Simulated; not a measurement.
## LuAg₃ (Fm-3m): the states at the Fermi level

The calculation's input:

```yaml
crystal:
  lattice:
    - [0.0, 3.38159123, 3.38159123]
    - [3.38159123, 0.0, 3.38159123]
    - [3.38159123, 3.38159123, 0.0]
  atoms:
    - { symbol: Lu, position: [0.0, 0.0, 0.0] }
    - { symbol: Ag, position: [0.25, 0.25, 0.25] }
    - { symbol: Ag, position: [0.75, 0.75, 0.75] }
    - { symbol: Ag, position: [0.5, 0.5, 0.5] }
basis:
  ecutwfc: 420
kpoints:
  mp_grid: { grid: [10, 10, 10] }
hamiltonian:
  xc: lda
scf:
  occupations: { method: gaussian, width: 0.05 }
output:
  forces: true
  eigenvalues: true
  eigenstates:
    nscf_kmesh: { grid: [30, 30, 30] }
    top_band: c6
    de_dk: true
    localisation: true
  stress: true
checkpoint:
  write: ck
  compress: false
  write_wavefunctions: false
  write_every: 100000
```

Run with:

```sh
dft run input.yaml --threads 1 --pin off --max-ram 3072MiB --backend cpu --events-out ev --progress --plain --runs-dir out
```

Method: DFT LDA, scalar-relativistic, plane waves, PAW; levels and slopes on a dense k mesh at the converged density. No spin polarisation. Mesh 30×30×30, interpolated with the band slopes. The geometry was not relaxed (residual pressure −6 GPa). The cell comes from a database of computed structures, not from a measurement.

## 1. The sheets

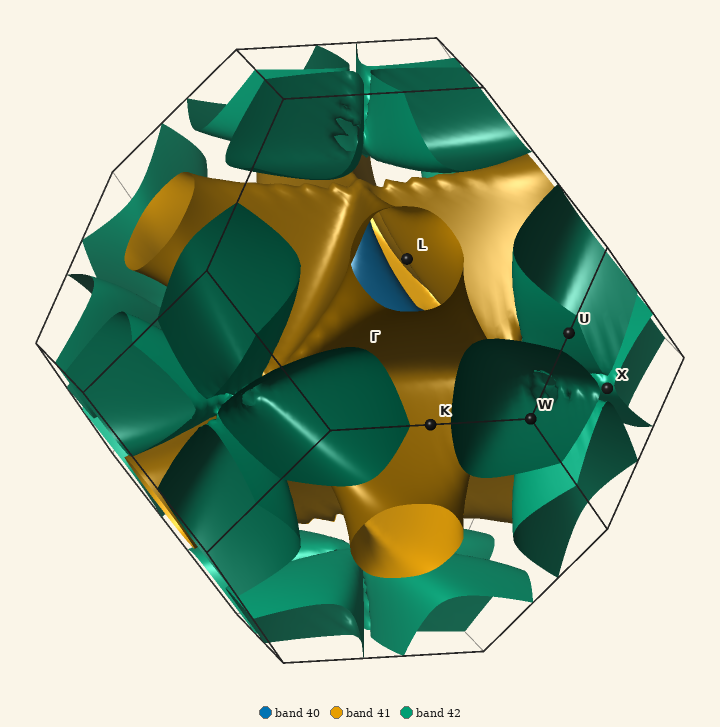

The figure shows the computed Fermi surface of this crystal. Each colour is one band. The brighter face of a sheet looks towards empty states.

Summarise the topology of this Fermi surface.

Answer. Three bands cross the Fermi level; this is a three-dimensional metal. One further band (43) only grazes it, and is left out of the picture of the sheets.

Band 40: one hole pocket centred at Γ (2.7 % of the zone).
Band 41: an open hole network that joins neighbouring zones in all directions (24 % of the zone).
Band 42: a multiply connected open sheet, with filled and empty regions both running through the repeated zones in all directions.
The shape of the surface of band 42 changes its kind within 0.05 eV of this level, so small parts may appear, vanish, join or separate.

## 2. Quantum oscillations

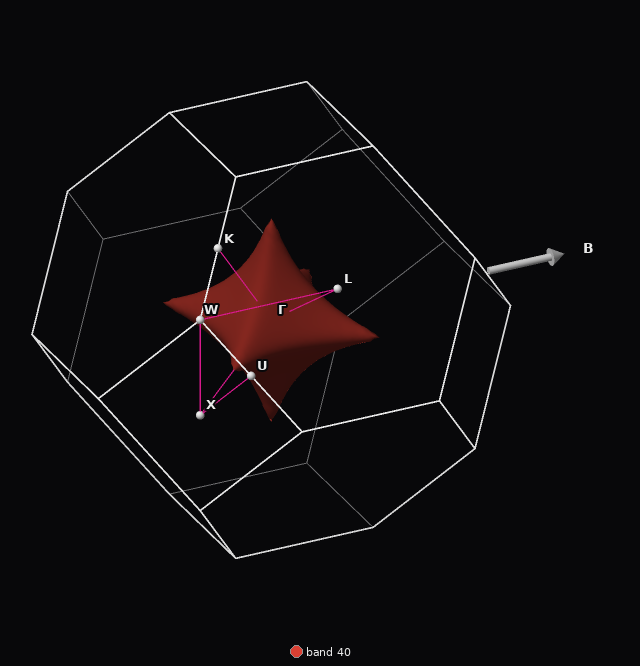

A band of this crystal with a closed pocket at the Fermi level (other bands may have more); the arrow B points along ⟨110⟩. One band is drawn. The brighter face of a sheet looks towards empty states. Conventional cell: a = 6.76 Å, b = 6.76 Å, c = 6.76 Å, α = 90.00°, β = 90.00°, γ = 90.00°.

Estimate the largest cross-section normal to ⟨110⟩, and the quantum-oscillation frequency for a field along ⟨110⟩, of the pocket of band 40 at Γ.

Answer. The hole pocket of band 40 at Γ: about 0.24 Å⁻², so F = ħA/2πe ≈ 2.5 kT; it holds 0.054 holes per cell.

## 3. Cuts and bands

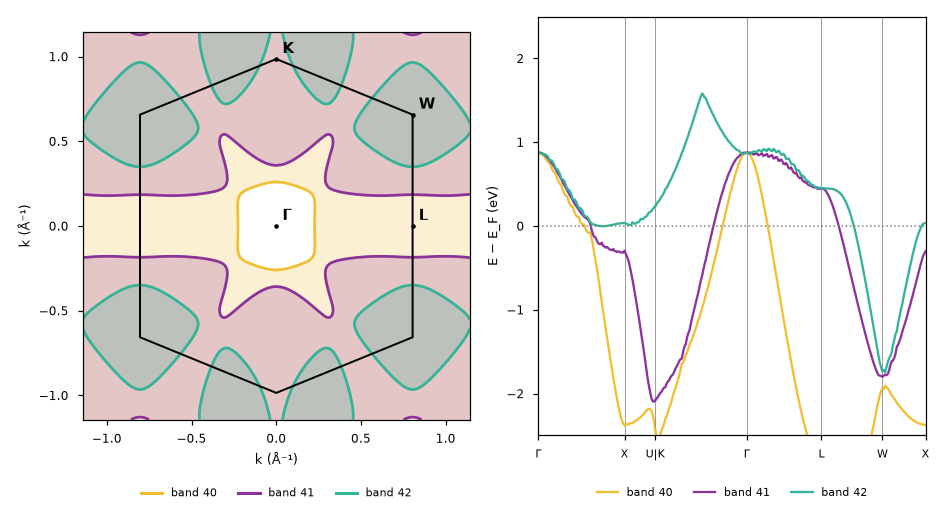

This crystal: cut through the Fermi surface in the plane through Γ, L and W, filled states shaded, and the bands that cross the Fermi level.

Give each band's level at the labelled points, in eV from the Fermi level.

Answer.
```tsv
band	Γ	X	L
band 40	+0.88	−2.38	below
band 41	+0.88	−0.30	+0.45
band 42	+0.88	+0.04	+0.45
```

Negative values are filled states; "above" and "below" lie outside the plotted window.

## 4. Speeds

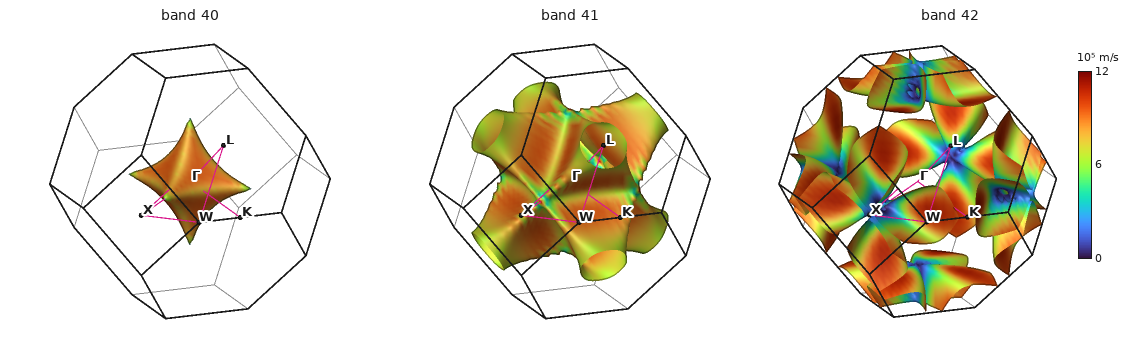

Fermi surface of this crystal, coloured by the Fermi speed.

How fast are the electrons on each sheet?

Answer. Band 40: 7.1 to 9.4 × 10⁵ m/s over most of the sheet, 8.5 × 10⁵ m/s on average over states. Band 41: 5.7 to 9.4 × 10⁵ m/s over most of the sheet, 7.9 × 10⁵ m/s on average over states. Band 42: 1.9 to 11 × 10⁵ m/s over most of the sheet, 5.0 × 10⁵ m/s on average over states.

Which of these bands adds most to the density of states at the Fermi level?

Answer. Band 42, with 1.6 of 2.5 states/eV per cell.

## 5. Weight on the atoms

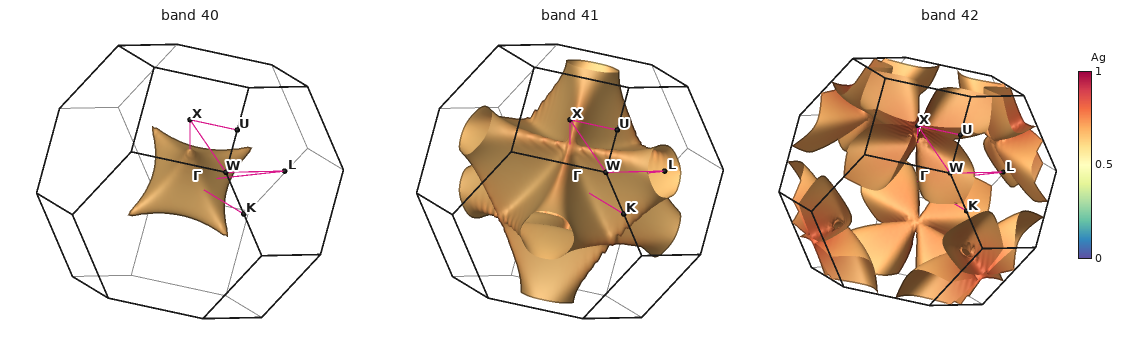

Fermi surface of this crystal, coloured by the weight of the states on Ag (Voronoi cells).

On which elements do the states at the Fermi level lie?

Answer. Band 40: Ag (66 %) and Lu (34 %). Band 41: Ag (67 %) and Lu (33 %). Band 42: Ag (73 %) and Lu (27 %).

Spin-orbit coupling is left out; with Lu and Ag it can split, shift or remove sheets. A band edge lies within 0.03 eV of the Fermi level, so pockets and density of states there aren't settled. Necks and pockets thinner than about two mesh steps aren't resolved, so separate pockets may in truth be joined.

Time for the whole run: 2.2 min on 1 thread of Intel(R) Xeon(R) Platinum 8375C CPU @ 2.90GHz (Ice Lake) (shared host), peak memory 1.3 GiB.
